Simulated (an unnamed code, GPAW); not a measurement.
**TePtSe (model structure): what the settings do to the optical spectrum**

Aim: to see which settings the spectrum of TePtSe (model structure) depends on. The structure is a model built here, which may or may not match a known phase. The cell is first relaxed with the unnamed code.

Calculated with GPAW 26.7.0; DFT, RPBE, plane-wave PAW (GPAW data sets), scalar-relativistic, RPA, optical limit.

## 1. The structure

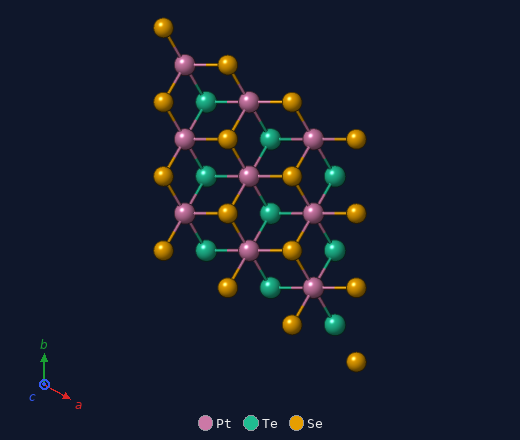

The starting structure, seen from above (platinum pink, tellurium teal, selenium orange). 3×3×1 cells are drawn. Bonds to atoms that aren't drawn are left out. Some periodic images of atoms are drawn too.

The cell holds 3 atoms: 1 Pt, 1 Te and 1 Se. Cell: a = 3.825 Å, b = 3.825 Å, c = 28.981 Å, α = 90.0°, β = 90.0°, γ = 120.0°. All Ni replaced by Pt in a single layer of NiTeSe. Vacuum lies along c. The height across the vacuum is the one that the program set for its solve, not the one typed.

## 2. Relaxation

Spectra hang on bond lengths, so the cell is first brought to its minimum.

This step: DFT, RPBE, plane-wave PAW, default files, scalar-relativistic, relaxation (unnamed code).

Contents of input.yaml:

```yaml
crystal:
  lattice:
    - [3.8245744113, -2.9e-09, 0.0]
    - [-1.9122872032, 3.3121786003, 0.0]
    - [0.0, 0.0, 18.51915103]
  atoms:
    - { symbol: Pt, position: [0.3333333333, 0.6666666667, 0.50552657] }
    - { symbol: Te, position: [0.6666666667, 0.3333333333, 0.43006232] }
    - { symbol: Se, position: [0.0, 0.0, 0.56993768] }
  periodic: [true, true, false]
kpoints:
  mp_grid: { grid: [7, 7, 1] }
scf:
  occupations: { method: fermi_dirac, width: 0.05 }
hamiltonian:
  xc: rpbe
output:
  forces: true
  stress: true
relax:
  f_tol: 0.02
  max_steps: 50
  cell: {}
```

Command:

```sh
$ dft run input.yaml --threads 1 --pin off --max-ram 4096MiB --backend cpu --events-out ev --progress --plain --runs-dir out
```

Numbers of over 12 decimals in the logs are rounded to 6 here.

The program printed:

```text
[...]
F+E_penalty+E_count = -25001.90243544 eV   max|allowed force component| = 1.302e-2 eV/Å   (the final SCF, on the basis selected at the relaxed cell)
  cell:  # Å, volume = 386.8972 Å³
    - [3.926248, -2.9406588901915025e-9, 0]
    - [-1.963124, 3.400230, 0]
    - [0, 0, 28.980746]
  atoms:
    - { symbol: Pt, position: [0.333333, 0.666667, 0.321990] }
    - { symbol: Te, position: [0.666667, 0.333333, 0.273525] }
    - { symbol: Se, position: [3.7897208142551405e-19, 1.894860405161072e-18, 0.366540] }
[key lines of the parts left out:]
SCF converged after 10 iterations
Free energy (F): -25001.902435 eV
Fermi energy:    -4.654879 eV
P = ½ c Tr σ = 0.0052 N/m
```

Wall time 42 s (1 thread of Arm Neoverse V2, shared host); peak memory 0.52 GiB.

With the open boundary the program solves in a cell lengthened to 29.0 Å along the normal; volumes below are of that cell.

Relaxation path:

```csv
step,energy less that of the first step (eV),largest force component (eV/Å),volume (Å³)
1,0.0000,1.5399,367.12
2,-0.0634,1.1198,377.06
3,-0.1851,0.2258,385.49
4,-0.1882,0.0467,386.86
5,-0.1883,0.0131,386.90
6*,-0.1890,0.0130,386.90
```

Relaxation steps marked * repeat the geometry before them on a plane-wave basis chosen anew for their cell, so energy and pressure can jump there.

Forces are held to the 6 operations that the run works with; a distortion that breaks them can't arise in this run.

| cell as run | before | after | change |
| --- | --- | --- | --- |
| a (Å) | 3.825 | 3.926 | +2.7 % |
| b (Å) | 3.825 | 3.926 | +2.7 % |

The atoms that moved most (Å, along periodic axes as changes of fractional coordinates times the final cell, across vacuum about the mean position):

```csv
atom,dx,dy,dz,length
Se3,0.000,0.000,0.068,0.068
Te2,0.000,0.000,-0.037,0.037
Pt1,0.000,0.000,-0.030,0.030
```

The relaxed structure:

```
Pt Te Se
1.0
     3.92625    0.00000    0.00000
    -1.96312    3.40023    0.00000
     0.00000    0.00000   28.98075
Pt Te Se
1 1 1
Direct
  0.33333 0.66667 0.32199
  0.66667 0.33333 0.27353
  0.00000 0.00000 0.36654
```

The relaxation ends with a largest force component of 0.013 eV/Å.

## 3. Ground state

First the ground state: is it a metal or has it a gap?

This step: DFT, RPBE, plane-wave PAW (GPAW data sets), scalar-relativistic, ground state (GPAW 26.7.0).

The cell differs from the one that the last finished run ended in (c 28.981 → 18.519 Å).

Contents of gs.py:

```python
from ase import Atoms
from ase.dft.bandgap import bandgap
from gpaw import GPAW, PW, FermiDirac

atoms = Atoms(['Pt', 'Te', 'Se'],
              cell=[[3.926247934294, -0.000000002922, 0.000000000000],
                    [-1.963123964616, 3.400230454116, 0.000000000000],
                    [0.000000000000, 0.000000000000, 18.519151030000]],
              scaled_positions=[[0.333333333333, 0.666666666667, 0.503063493600],
                                [0.666666666667, 0.333333333333, 0.427220311800],
                                [0.000000000000, 0.000000000000, 0.572779688200]],
              pbc=[True, True, False])
atoms.calc = GPAW(mode=PW(500), xc='RPBE', kpts={'size': (7, 7, 1), 'gamma': True},
                  occupations=FermiDirac(0.05), maxiter=150, txt='gs.txt')
print('energy (eV)', atoms.get_potential_energy())
print('Fermi level (eV)', atoms.calc.get_fermi_level())
print('valence electrons', atoms.calc.get_number_of_electrons())
print('gap (eV)', bandgap(atoms.calc, output=None)[0])
print('direct gap (eV)', bandgap(atoms.calc, direct=True, output=None)[0])
atoms.calc.write('gs.gpw')
```

Command:

```sh
$ OMP_NUM_THREADS=1 python gs.py
```

The program printed:

```text
__  _  _
 | _ |_)|_||  |
 |__||  | ||/\| - 26.7.0

Versions:
  Python: 3.12.14
  ASE:    3.29.0
  Numpy:  2.5.5
  Scipy:  1.18.1
  Libxc:  7.0.0

Input parameters:
  mode=PW(ecut=500.0),
  kpts=MonkhorstPack(size=(7, 7, 1), gamma=True),
  maxiter=150,
  occupations=Occupations(name='fermi-dirac', width=0.05, fixmagmom=False),
  xc=XC(name='RPBE')

Diagonalizing LCAO Hamiltonian
Converting LCAO to pw mode

       SePt

[...]
|         18 |         3.294 |     0.000 |
|         19 |         3.718 |     0.000 |

Gap: 1.099 eV
Transition (v -> c):
  (s=0, k=0, n=13, [0.00, 0.00, 0.00]) -> (s=0, k=6, n=14, [0.43, 0.29, 0.00])
Direct/indirect transitions are different
Direct gap: 1.410 eV
Transition at: (s=0, k=2, n=13, [0.29, -0.14, 0.00])
vacuum-level: 3.515  # V

--- standard output ---
energy (eV) -12.983970
Fermi level (eV) -1.151381
valence electrons 28.0
gap (eV) 1.099037
direct gap (eV) 1.409502
[key lines of the parts left out:]
Converged in 16 steps
Free energy:     -12.983973
dipole moment: (-6.378173, -12.981302, -0.082046)  # |e|*Ang
```

This step gave:

- energy: -12.98 eV
- Fermi energy: -1.151 eV
- gap on the k-mesh: 1.099 eV
- direct gap on the mesh: 1.410 eV
- electrons: 28

There is a gap, 1.10 eV on this mesh (points off the mesh can give less), so no carriers' term is needed.

## 4. Bands for the response

The response needs many more empty bands than the density does.

This step: DFT, RPBE, plane-wave PAW (GPAW data sets), scalar-relativistic, bands at fixed density (GPAW 26.7.0).

Contents of nscf.py:

```python
from ase.dft.bandgap import bandgap
from gpaw import GPAW, FermiDirac

calc = GPAW('gs.gpw').fixed_density(kpts={'size': (24, 24, 1), 'gamma': True}, nbands=60, convergence={'bands': 54},
                                    occupations=FermiDirac(0.001), txt='nscf.txt')
print('gap (eV)', bandgap(calc, output=None)[0])
print('direct gap (eV)', bandgap(calc, direct=True, output=None)[0])
print('top band over the Fermi level (eV)', min(calc.get_eigenvalues(kpt=k)[53] for k in range(len(calc.get_ibz_k_points()))) - calc.get_fermi_level())
calc.write('full.gpw', mode='all')
```

Command:

```sh
$ OMP_NUM_THREADS=1 python nscf.py
```

The program printed:

```text
Diagonalizing LCAO Hamiltonian
Converting LCAO to pw mode
convergence criteria:
- Maximum integral of absolute [eigenst]ate change: 4e-08 eV^2 / valence electron
maximum number of iterations: 150

SCF iterations
|iter     |      energy | eigst |  dens |
|iter:   1||             | +3.56 |       |
|iter:   2||             | +2.12 |       |
|iter:   3||             | +1.15 |       |
[...]
|iter:  13||             | -6.67 |       |
|iter:  14||             | -7.21 |       |
|iter:  15||             | -7.57c|       |
SCF steps: 15
  __  _  _
 | _ |_)|_||  |
 |__||  | ||/\| - 26.7.0

Versions:
  Python: 3.12.14
  ASE:    3.29.0
  Numpy:  2.5.5
  Scipy:  1.18.1
  Libxc:  7.0.0

Input parameters:
  mode=PW(ecut=500.0),
  convergence={'bands': 54},
  gpts=array([21, 21, 96]),
  kpts=MonkhorstPack(size=(24, 24, 1), gamma=True),
  maxiter=150,
  nbands=60,
  occupations=Occupations(name='fermi-dirac', width=0.001, fixmagmom=False),
  parallel={},
  xc=XC(name='RPBE')

--- standard output ---
gap (eV) 1.060069
direct gap (eV) 1.162905
top band over the Fermi level (eV) 17.315487
```

This step gave:

* gap on the k-mesh: 1.060 eV
* direct gap on the mesh: 1.163 eV

## 5. Dielectric function, RPA

Local fields let the induced charge screen the field inside the cell, which as a rule lowers ε, most along directions where the density is uneven.

This step: DFT, RPBE, plane-wave PAW (GPAW data sets), scalar-relativistic, RPA, optical limit (GPAW 26.7.0).

Contents of df.py:

```python
from gpaw.response.df import DielectricFunction

df = DielectricFunction('full.gpw', frequencies={'type': 'nonlinear', 'domega0': 0.03, 'omega2': 8},
                        ecut=50,
                        eta=0.05,
                        nbands=54,
                        truncation='2D',
                        txt='df.txt')
for direction in ['x', 'z']:
    df.get_polarizability(xc='RPA', direction=direction, filename=f'df_{direction}.csv')
```

Command:

```sh
$ OMP_NUM_THREADS=1 python df.py
```

The program printed:

```text
Using integrator: PointIntegrator
NonLinearFrequencyDescriptor(from 0.000 to 73.623 eV, 511 points)
Nonperiodic BCs:  [False False  True]
Using integrator: PointIntegrator
NonLinearFrequencyDescriptor(from 0.000 to 73.623 eV, 511 points)
Nonperiodic BCs:  [False False  True]

Calculating chi0 body with:
    Ground state adapter containing:
    Number of spins: 1
    Number of kpoints: 576
    Number of irreducible kpoints: 61
    Number of completely occupied states: 14
    Number of partially occupied states: 14

    Linear response parametrization:
    q_c: [0.0, 0.0, 0.0]
[...]
Calculating chi0 optical extensions with:
    Ground state adapter containing:
    Number of spins: 1
    Number of kpoints: 576
    Number of irreducible kpoints: 61
    Number of completely occupied states: 14
    Number of partially occupied states: 14

    Linear response parametrization:
    Number of frequency points: 511
    Planewave cutoff: 50.0
    Number of bands: 54
    Number of planewaves: 201
    Broadening (eta): 0.05
Integrating chi0 head and wings.

Symmetries of q_c:
    Direct symmetries (Uq -> q): 6
    Indirect symmetries (TUq -> q): 6
In total 12 allowed symmetries.

61 groups of equivalent kpoints. 89.409722% reduction.

Integral kind: spectral function wings
```

This step gave:

| Quantity | Value |
| --- | --- |
| static polarisability along x | 8.608 Å |

The absorbance of the free sheet, E ∥ x has structure finer than the step of the table below, so its rows give means over 1 eV, whole bins alone (the curve runs from 0 to 17.3 eV). Peaks (eV: height): 1.7: 12.7, 2.6: 12.5, 3.4: 11.3, 5.7: 19.2, 6.4: 14.6, 11.0: 9.39.

Sum at mesh points, not converged in k; values under the direct gap are tails of Lorentzian lines. Table of absorbance of the free sheet, E ∥ x by photon energy; means over each step:

```csv
photon energy (eV),"absorbance of the free sheet, E ∥ x (%)"
1,3.28
2,9.88
3,10.1
4,6.37
5,8.53
6,14.9
7,6.71
8,4.31
9,5.62
10,6.35
11,7.80
12,6.32
13,5.36
14,4.91
15,4.69
16,4.15
```

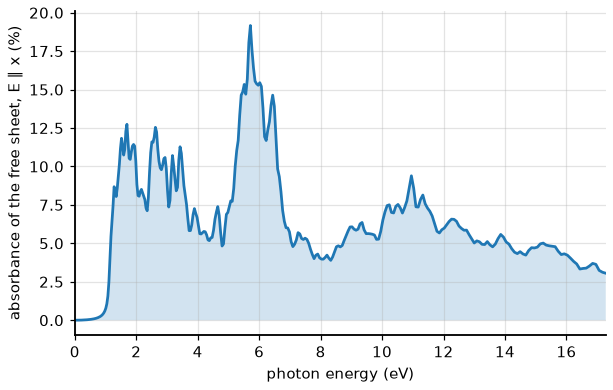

Absorbance of the free sheet, E ∥ x, plotted against photon energy.

## 6. Fewer bands

The geometry of step 5 again, with the band count changed.

How many empty bands does the window need?

Edit df.py of step 5 so:

```diff
@@ -5,6 +5,6 @@
                         eta=0.05,
-                        nbands=54,
+                        nbands=27,
                         truncation='2D',
                         txt='df.txt')
-for direction in ['x', 'z']:
+for direction in ['x']:
     df.get_polarizability(xc='RPA', direction=direction, filename=f'df_{direction}.csv')
```

Command:

```sh
$ OMP_NUM_THREADS=1 python df.py
```

The program printed:

```text
Using integrator: PointIntegrator
NonLinearFrequencyDescriptor(from 0.000 to 63.696 eV, 495 points)
Nonperiodic BCs:  [False False  True]
Using integrator: PointIntegrator
NonLinearFrequencyDescriptor(from 0.000 to 63.696 eV, 495 points)
Nonperiodic BCs:  [False False  True]

Calculating chi0 body with:
    Ground state adapter containing:
    Number of spins: 1
    Number of kpoints: 576
    Number of irreducible kpoints: 61
    Number of completely occupied states: 14
    Number of partially occupied states: 14

    Linear response parametrization:
    q_c: [0.0, 0.0, 0.0]
[...]
Calculating chi0 optical extensions with:
    Ground state adapter containing:
    Number of spins: 1
    Number of kpoints: 576
    Number of irreducible kpoints: 61
    Number of completely occupied states: 14
    Number of partially occupied states: 14

    Linear response parametrization:
    Number of frequency points: 495
    Planewave cutoff: 50.0
    Number of bands: 27
    Number of planewaves: 201
    Broadening (eta): 0.05
Integrating chi0 head and wings.

Symmetries of q_c:
    Direct symmetries (Uq -> q): 6
    Indirect symmetries (TUq -> q): 6
In total 12 allowed symmetries.

61 groups of equivalent kpoints. 89.409722% reduction.

Integral kind: spectral function wings
```

Numbers from this step:

| Quantity | Value |
| --- | --- |
| static polarisability along x | 8.464 Å |

The runs together. The absorbance of the free sheet by photon energy; read off at these points:

```csv
photon energy (eV),base run (%),fewer bands (%)
0.0,0,0
1.0,0.725,0.718
1.7,12.7,12.5
2.0,9.73,9.67
2.6,12.2,12.1
3.0,9.08,9.19
3.4,10.7,10.8
4.0,6.44,6.53
5.0,7.16,7.18
5.7,18.8,-
6.0,15.4,-
6.4,14.1,-
7.0,5.58,-
8.0,4.01,-
9.0,6.07,-
10.0,6.23,-
11.0,8.90,-
12.0,5.96,-
13.0,5.02,-
14.0,5.23,-
15.0,4.72,-
16.0,4.26,-
17.0,3.48,-
```

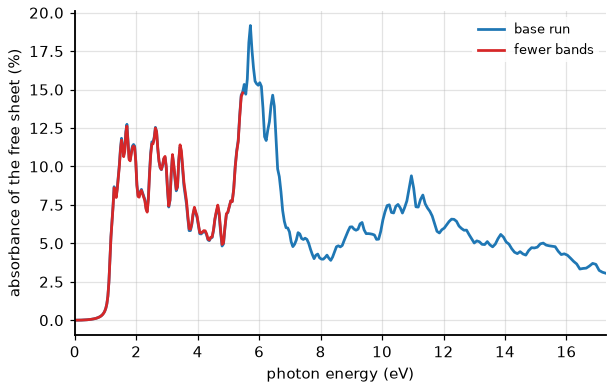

Absorbance of the free sheet, plotted against photon energy.

The static polarisability goes from 8.61 to 8.46 Å.

## 7. Scissors of 1 eV

The gap is opened by hand; the transitions move up and the static response falls.

Edit df.py of step 6 so:

```diff
@@ -5,4 +5,5 @@
                         eta=0.05,
-                        nbands=27,
+                        nbands=54,
                         truncation='2D',
+                        eshift=1,
                         txt='df.txt')
```

Command:

```sh
$ OMP_NUM_THREADS=1 python df.py
```

The program printed:

```text
Using integrator: PointIntegrator
NonLinearFrequencyDescriptor(from 0.000 to 73.623 eV, 511 points)
Nonperiodic BCs:  [False False  True]
Using integrator: PointIntegrator
NonLinearFrequencyDescriptor(from 0.000 to 73.623 eV, 511 points)
Nonperiodic BCs:  [False False  True]

Calculating chi0 body with:
    Ground state adapter containing:
    Number of spins: 1
    Number of kpoints: 576
    Number of irreducible kpoints: 61
    Number of completely occupied states: 14
    Number of partially occupied states: 14

    Linear response parametrization:
    q_c: [0.0, 0.0, 0.0]
[...]
Calculating chi0 optical extensions with:
    Ground state adapter containing:
    Number of spins: 1
    Number of kpoints: 576
    Number of irreducible kpoints: 61
    Number of completely occupied states: 14
    Number of partially occupied states: 14

    Linear response parametrization:
    Number of frequency points: 511
    Planewave cutoff: 50.0
    Number of bands: 54
    Number of planewaves: 201
    Broadening (eta): 0.05
Integrating chi0 head and wings.

Symmetries of q_c:
    Direct symmetries (Uq -> q): 6
    Indirect symmetries (TUq -> q): 6
In total 12 allowed symmetries.

61 groups of equivalent kpoints. 89.409722% reduction.

Integral kind: spectral function wings
```

Read-outs, printed or worked out from the files:

- static polarisability along x: 6.031 Å

The sum runs over mesh points 0.08 Å⁻¹ apart with no interpolation, so peaks are partly noise of the mesh and static values carry its error.

The absorbance of the free sheet has structure finer than the step of the table below, so its rows give means over 1 eV, whole bins alone (the curve runs from 0 to 17.3 eV). Peaks (eV: height): base run 1.7: 12.7, 2.6: 12.5, 3.4: 11.3, 5.7: 19.2, 6.4: 14.6, 11.0: 9.39; scissors of 1 eV 2.7: 18.7, 3.6: 16.7, 4.2: 13.7, 4.4: 14.2, 6.7: 21.8, 7.4: 16.6, 11.9: 10.1.

The runs together. Table of absorbance of the free sheet by photon energy; means over each step:

```csv
photon energy (eV),base run (%),scissors of 1 eV (%)
1,3.28,0.0663
2,9.88,5.55
3,10.1,14.4
4,6.37,13.4
5,8.53,8.01
6,14.9,10.1
7,6.71,17.1
8,4.31,7.66
9,5.62,4.88
10,6.35,6.25
11,7.80,6.99
12,6.32,8.50
13,5.36,6.85
14,4.91,5.79
15,4.69,5.30
16,4.15,5.05
```

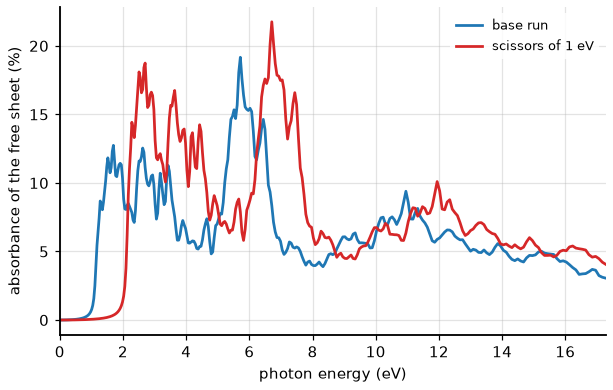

Absorbance of the free sheet against photon energy.

The static polarisability goes from 8.61 to 6.03 Å.

## 8. One more variant

In this try the input is made faulty on purpose, to show what that does.

Contents of df.py:

```python
from gpaw.response.df import DielectricFunction

df = DielectricFunction('full.gpw', frequencies={'type': 'nonlinear', 'domega0': 0.03, 'omega2': 8},
                        ecut=50,
                        eta=0.05,
                        nbands=54,
                        txt='df.txt')
for direction in ['z']:
    df.get_dielectric_function(xc='RPA', direction=direction, filename=f'df_{direction}.csv')
```

Command:

```sh
$ OMP_NUM_THREADS=1 python df.py
```

The program printed:

```text
Using integrator: PointIntegrator
NonLinearFrequencyDescriptor(from 0.000 to 73.623 eV, 511 points)
Nonperiodic BCs:  [False False  True]
Using integrator: PointIntegrator
NonLinearFrequencyDescriptor(from 0.000 to 73.623 eV, 511 points)
Nonperiodic BCs:  [False False  True]

Calculating chi0 body with:
    Ground state adapter containing:
    Number of spins: 1
    Number of kpoints: 576
    Number of irreducible kpoints: 61
    Number of completely occupied states: 14
    Number of partially occupied states: 14

    Linear response parametrization:
    q_c: [0.0, 0.0, 0.0]
    Number of frequency points: 511
    Planewave cutoff: 50.0
    Number of bands: 54
    Number of planewaves: 201
    Broadening (eta): 0.05

Integrating chi0 body.

Symmetries of q_c:
    Direct symmetries (Uq -> q): 6
    Indirect symmetries (TUq -> q): 6
In total 12 allowed symmetries.

61 groups of equivalent kpoints. 89.409722% reduction.

Integral kind: spectral function

Calculating chi0 optical extensions with:
    Ground state adapter containing:
    Number of spins: 1
    Number of kpoints: 576
    Number of irreducible kpoints: 61
    Number of completely occupied states: 14
    Number of partially occupied states: 14

    Linear response parametrization:
    Number of frequency points: 511
    Planewave cutoff: 50.0
    Number of bands: 54
    Number of planewaves: 201
    Broadening (eta): 0.05
Integrating chi0 head and wings.

Symmetries of q_c:
    Direct symmetries (Uq -> q): 6
    Indirect symmetries (TUq -> q): 6
In total 12 allowed symmetries.

61 groups of equivalent kpoints. 89.409722% reduction.

Integral kind: spectral function wings
```

The run finished. A setting was moved off its sound value on purpose, so it serves as a test and not as the result.

The fault put into the input: no Coulomb truncation for a sheet.

The cure is to go back to the base run's input.

[end of part 1 of 2]

[Machine, clock and banner lines and Python warnings are left out of the logs.]

[Logs are printed without paths, hosts, clocks, repeated set-up lines and the standing remarks that a program may print on its own settings, such as how far it seeks lower states.]

[Hosts, paths, dates, database ids (printed as entryN), source tags and the programs' standing remarks are cut or masked in the printed files.]
